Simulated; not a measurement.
# Where the states of MgI₂ lie

MgI₂, trigonal, space group P3̄m1 (No. 164), with a = 4.140 Å and c = 6.880 Å. A PBEsol calculation by the program (a plane-wave cutoff of 420 eV and 12 × 12 × 4 k-points); the density of states was taken on 12 × 12 × 6 k-points. The curves are smoothed (Gaussian, σ = 0.1 eV). Zero is the top of the valence band. Much of the empty weight without a curve is what the projection leaves unassigned; the run counts them as Mg 3p, though other empty shells have a part in them.

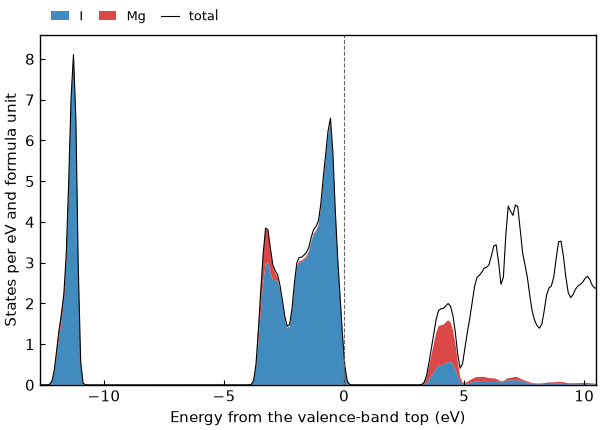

The uppermost 1 eV of the filled states is almost purely I 5p (98 %). The gap is 3.4 eV wide. Two groups of filled states stand apart in the plot, 7.5 eV from each other: 12 electrons per formula unit between −3.7 and 0.0 eV (I 5p leads) and 4 electrons per formula unit between −12.1 and −11.2 eV (I 5s leads). The highest peak of filled states in the plot, at about −11.3 eV, is almost purely I 5s (97 %).

PBEsol as a rule gives too small a gap. The run has no spin–orbit coupling, which matters for I.

Measured cost: 4.4 s on 4 threads of Intel Xeon Platinum 8488C (Sapphire Rapids), shared host (SCF, fields at the nuclei and DOS, PBEsol, MgI2, 3 atoms, k-mesh 12×12×4, cutoff 420 eV, dense mesh 12×12×6).
